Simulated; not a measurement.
# How NaF (Villiaumite, Fm-3m) expands on warming, part 2 of 5

Wanted: α(T), C_P(T) and B(T) of NaF (Villiaumite) in the quasi-harmonic approximation.

Experimental results on record:
- volume expansion coefficient 95.1 1e-6/K and heat capacity C_P per formula unit 46.9 J/mol/K near room temperature (given in “High-Throughput Prediction of Finite-Temperature Properties using the Quasi-Harmonic Approximation”, 2016, arXiv:1603.06924)
- volume expansion coefficient 102.6 1e-6/K near room temperature (given in “Descriptors for thermal expansion in solids”, 2017, arXiv:1701.03966)

DFT PBEsol, scalar-relativistic, plane waves, PAW.

So far. Step 2 (A first coarse run): The start is under -0.34 GPa at this level and looks like an insulator or semiconductor on this mesh.

### 4. Relaxing to small residual forces and stress

The thresholds are tightened for a last relaxation ahead of the phonons, and where mesh or smearing change with them the cell follows.

input.yaml reads:

```yaml
crystal:
  lattice:
    - [0.0, 2.3151008829, 2.3151008829]
    - [2.3151008829, 0.0, 2.3151008829]
    - [2.3151008829, 2.3151008829, 0.0]
  atoms:
    - { symbol: Na, position: [0.0, 0.0, 0.0] }
    - { symbol: F, position: [0.5, 0.5, 0.5] }
kpoints:
  mp_grid: { grid: [8, 8, 8] }
hamiltonian:
  xc: pbesol
scf:
  occupations: { method: fixed }
  lower_state_search: "off"
output:
  forces: true
  stress: true
  eigenvalues: true
  write_density: true
  write_potential: true
  elf: true
  volumetric_format: npy
relax:
  adjacent_minimum: "off"
  f_tol: 0.001
  max_steps: 60
  cell: { stress_tol: 0.01 }
```

Launch:

```sh
$ dft run input.yaml --threads 8 --pin off --max-ram 16384MiB --backend cpu --events-out ev --progress --plain --runs-dir out
```

Numbers of over 12 decimals in the logs are rounded to 6 here.

The program printed:

```text
[...]
Crystal: 2 atoms, lattice volume = 24.816 Å³
Basis set: ecut = 420 eV, 531 PW (Γ), exchange–correlation on 48×48×48 points (8 copies of the dense FFT grid, shifted against one another)
Bands: 12, of which v1, the nominal top of the filled ones, is band 8 counted from 1 (7 counted from 0)
Symmetry: 48 space group operations
[...]
k-points: 29 of 512
[...]
SCF iter   1: F=—  HF=-2278.929682 eV  |F-HF|=—  |Δ(HF+E_count)|=         —  Δρ=1.16e-2  dr2=2.02e-2  ethr=1.77e-3  ⟨swp⟩=4.6  Hψ=1693  notcnv=0  defer=54
[...]
SCF iter   6: F=-2278.922375 eV  HF=-2278.922375 eV  |F-HF|=5.30e-9  |Δ(HF+E_count)|=   8.02e-8  Δρ=6.92e-6  dr2=8.19e-9  ethr=6.25e-10  ⟨swp⟩=7.2  Hψ=2352  notcnv=0
SCF 1 converged in 6 iterations: F = -2278.922375 eV  dr2 = 8.19e-9
[...]
relax step   1: F+E_penalty+E_count = -2278.92237498 eV  Δ(F+E_penalty+E_count) = +0.000e0 eV  max|allowed force component| = 2.125e-29 eV/Å  Δτ_max = 0.0000 Å  P = -0.036 GPa  Ω = 24.816 Å³  (6 SCF iters, dr2 threshold 1.00e-7 eV, accepted)
Crystal: 2 atoms, lattice volume = 24.810 Å³
[...]
SCF iter   3: F=-2278.922396 eV  HF=-2278.922396 eV  |F-HF|=1.70e-9  |Δ(HF+E_count)|=   5.78e-9  Δρ=4.09e-6  dr2=3.04e-9  ethr=1.99e-11  ⟨swp⟩=7.0  Hψ=1987  notcnv=0
SCF 2 converged in 3 iterations: F = -2278.922396 eV  dr2 = 3.04e-9
relax step   2: F+E_penalty+E_count = -2278.92239584 eV  Δ(F+E_penalty+E_count) = -2.085e-5 eV  max|allowed force component| = 5.719e-30 eV/Å  Δτ_max = 0.0000 Å  P = -0.022 GPa  Ω = 24.810 Å³  energy of the carried Pulay correction = +1.971e-5 eV  (3 SCF iters, dr2 threshold 3.18e-9 eV, accepted)
Crystal: 2 atoms, lattice volume = 24.800 Å³
[...]
SCF iter   4: F=-2278.922428 eV  HF=-2278.922428 eV  |F-HF|=2.36e-10  |Δ(HF+E_count)|=   1.68e-9  Δρ=2.48e-6  dr2=7.42e-10  ethr=7.59e-12  ⟨swp⟩=5.7  Hψ=2113  notcnv=0
SCF 3 converged in 4 iterations: F = -2278.922428 eV  dr2 = 7.42e-10
relax step   3: F+E_penalty+E_count = -2278.92242839 eV  Δ(F+E_penalty+E_count) = -3.256e-5 eV  max|allowed force component| = 4.766e-29 eV/Å  Δτ_max = 0.0000 Å  P = +0.000 GPa  Ω = 24.800 Å³  energy of the carried Pulay correction = +5.157e-5 eV  (4 SCF iters, dr2 threshold 1.21e-9 eV, accepted)
[...]
SCF iter   8: F=-2278.922428 eV  HF=-2278.922428 eV  |F-HF|=4.55e-13  |Δ(HF+E_count)|=    0.00e0  Δρ=6.15e-8  dr2=5.20e-13  ethr=1.00e-12  ⟨swp⟩=6.7  Hψ=1624  notcnv=0
SCF 4 converged in 8 iterations: F = -2278.922428 eV  dr2 = 5.20e-13
relax step   4: F+E_penalty+E_count = -2278.92242839 eV  Δ(F+E_penalty+E_count) = -3.147e-10 eV  max|allowed force component| = 5.141e-29 eV/Å  Δτ_max = 0.0000 Å  P = -0.004 GPa  Ω = 24.800 Å³  stress off target by 3.58e-3 GPa  SCF on the basis re-selected at this cell (its energy is not comparable with the rows above)  (8 SCF iters)
basis re-selected at this cell: Δ(F+E_penalty+E_count) = -3.147e-10 eV, ΔP = -0.004 GPa vs the last step (what re-selecting the basis moved, of the pressure what is left beyond the Pulay correction that the steps carried, after the strain that the cell walked since its last selection, with what the two solves' SCF thresholds leave and, on support functions, any second-order correction that the steps lacked; it is no  [...]
SCF converged after 8 iterations
Free energy (F): -2278.922428 eV
[...]
Internal energy: -2278.922428 eV  (E = F + TS)
E sigma→0 (E₀):  -2278.922428 eV
Fermi energy:    0.949744 eV
[...]
--- Stress (GPa, compression-positive) ---
       -0.003584      -0.000000      -0.000000
       -0.000000      -0.003584      -0.000000
       -0.000000       0.000000      -0.003584
  P = ⅓ Tr σ = -0.0036 GPa (-0.036 kbar)
--- Band table (eV; the first three rows and the last of 29) ---
  k-point 0: bands = [... 4 lower, -17.8125, 0.9497, 0.9497, 0.9497, 7.1479, 19.8042, 19.8042, 19.8042]
  k-point 1: bands = [... 4 lower, -17.6043, 0.6480, 0.9114, 0.9114, 7.6980, 18.0322, 20.0452, 20.0452]
  k-point 2: bands = [... 4 lower, -17.3296, 0.0360, 0.8195, 0.8195, 9.0182, 15.9429, 20.5813, 20.5813]
  k-point 28: bands = [... 4 lower, -17.3675, 0.0591, 0.0591, 0.3693, 14.0096, 14.0096, 16.1365, 17.7651]
--- Relaxed structure (3 steps of the walk, 3 accepted, 1 SCFs on fresh bases) ---
[...]
cell:  # Å, volume = 24.8001 Å³
    - [0, 2.314591, 2.314591]
    - [2.314591, 0, 2.314591]
    - [2.314591, 2.314591, 0]
  atoms:
    - { symbol: Na, position: [0, 0, 0] }
    - { symbol: F, position: [0.500000, 0.500000, 0.500000] }
```

Elapsed: 0.72 s, on 8 threads of Arm Neoverse V2, shared host; peak memory 0.28 GiB.

Little changed from the start: no atom moved by 0.005 Å and no cell edge by 0.1 %.

This step gave:

```
pressure          : -0.003584 GPa
gap on the k-mesh : 6.198 eV
volume per atom   : 12.40 Å³/atom
```

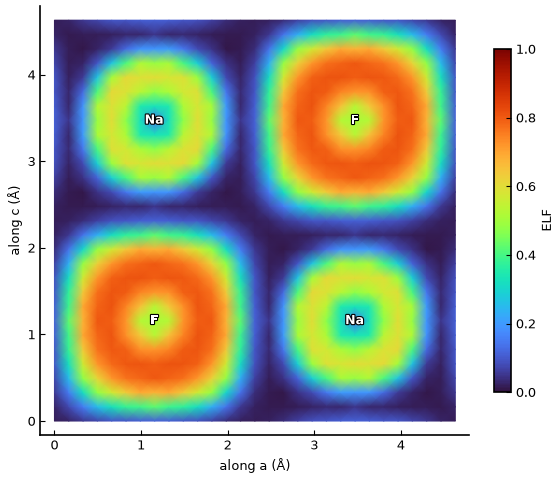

ELF in the ac plane of the conventional cell at fractional y = 0.000, with atoms of Na and F within 0.2 Å of it. It is the smooth field of the valence electrons, not physical close to the nuclei. The map starts off the cell's origin, so that atoms lie inside it.

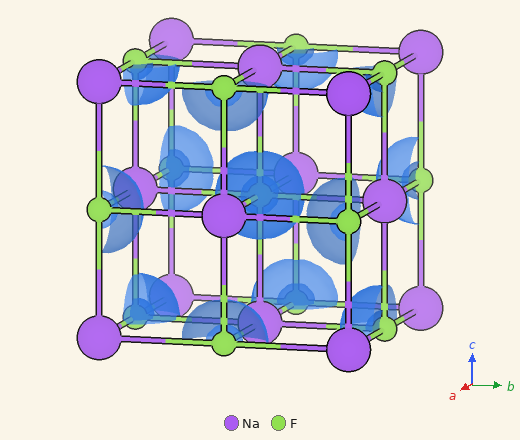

Surface of ELF = 0.73.

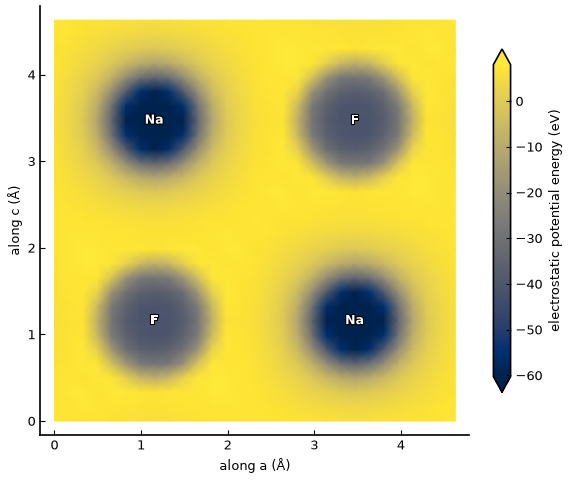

Electrostatic potential energy in the ac plane of the conventional cell at fractional y = 0.000, with atoms of Na and F within 0.2 Å of it. With pseudopotentials it is smooth inside the atoms' cores, unlike the true potential. The map starts off the cell's origin, so that atoms lie inside it.

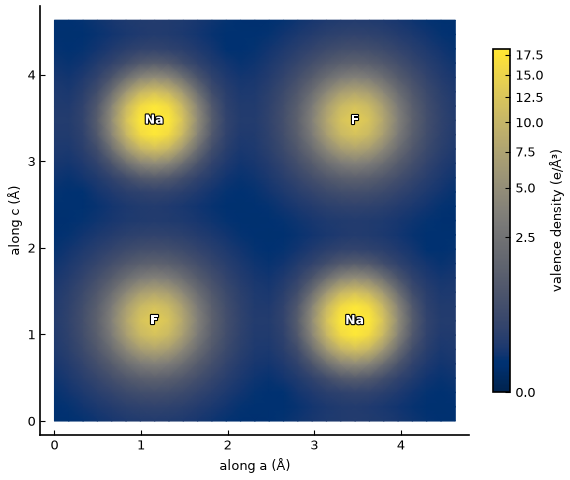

Valence density in the ac plane of the conventional cell at fractional y = 0.000, with atoms of Na and F within 0.2 Å of it. It is the smooth field of the valence electrons, not physical close to the nuclei. The map starts off the cell's origin, so that atoms lie inside it. The colour scale is stretched toward low values.

The residual pressure is -0.0036 GPa, small enough for phonons.

### 5. Relaxing at another setting

The functional, the potentials or the cutoff change, so the crystal is relaxed again at the new setting.

input.yaml, the sections that differ from step 4:

```yaml
crystal:
  lattice:
    - [0.0, 2.3145906449, 2.3145906449]
    - [2.3145906449, 0.0, 2.3145906449]
    - [2.3145906449, 2.3145906449, 0.0]
  atoms:
    - { symbol: Na, position: [0.0, 0.0, 0.0] }
    - { symbol: F, position: [0.5, 0.5, 0.5] }
output:
  forces: true
  stress: true
  eigenvalues: true
basis:
  ecutwfc: 550.0
# kpoints, hamiltonian, scf, relax: as in step 4
```

The program printed:

```text
[...]
Crystal: 2 atoms, lattice volume = 24.800 Å³
Basis set: ecut = 550 eV, 725 PW (Γ), exchange–correlation on 54×54×54 points (8 copies of the dense FFT grid, shifted against one another)
Bands: 12, of which v1, the nominal top of the filled ones, is band 8 counted from 1 (7 counted from 0)
Symmetry: 48 space group operations
[...]
k-points: 29 of 512
[...]
k-point 28: bands = [... 4 lower, -17.3669, 0.0599, 0.0599, 0.3702, 14.0102, 14.0102, 16.1358, 17.7640]
--- Relaxed structure (1 steps of the walk, 1 accepted, 1 SCFs on fresh bases) ---
[...]
cell:  # Å, volume = 24.8001 Å³
    - [0.0, 2.3145906449, 2.3145906449]
    - [2.3145906449, 0.0, 2.3145906449]
    - [2.3145906449, 2.3145906449, 0.0]
  atoms:
    - { symbol: Na, position: [0.0, 0.0, 0.0] }
    - { symbol: F, position: [0.500000, 0.500000, 0.500000] }
[key lines of the parts left out:]
SCF converged after 5 iterations
Free energy (F): -2278.927689 eV
Fermi energy:    0.951373 eV
P = ⅓ Tr σ = -0.0065 GPa (-0.065 kbar)
```

Run time: 0.49 s. Hardware: 8 threads; peak memory 0.29 GiB; 2.2 s of CPU time.

Little changed from the start: no atom moved by 0.005 Å and no cell edge by 0.1 %.

Numbers from this step:

* pressure: -0.006509 GPa
* gap on the k-mesh: 6.197 eV

The residual pressure is -0.0065 GPa, small enough for phonons.

(Part 2 of 5 ends here.)

[Logs are printed without paths, hosts, clocks, repeated set-up lines and the standing remarks that a program may print on its own settings, such as how far it seeks lower states.]

[Hosts, paths, dates, database ids (printed as entryN), source tags and the programs' standing remarks are cut or masked in the printed files.]

[A step with changed settings may run another functional than the one named; its input shows which.]
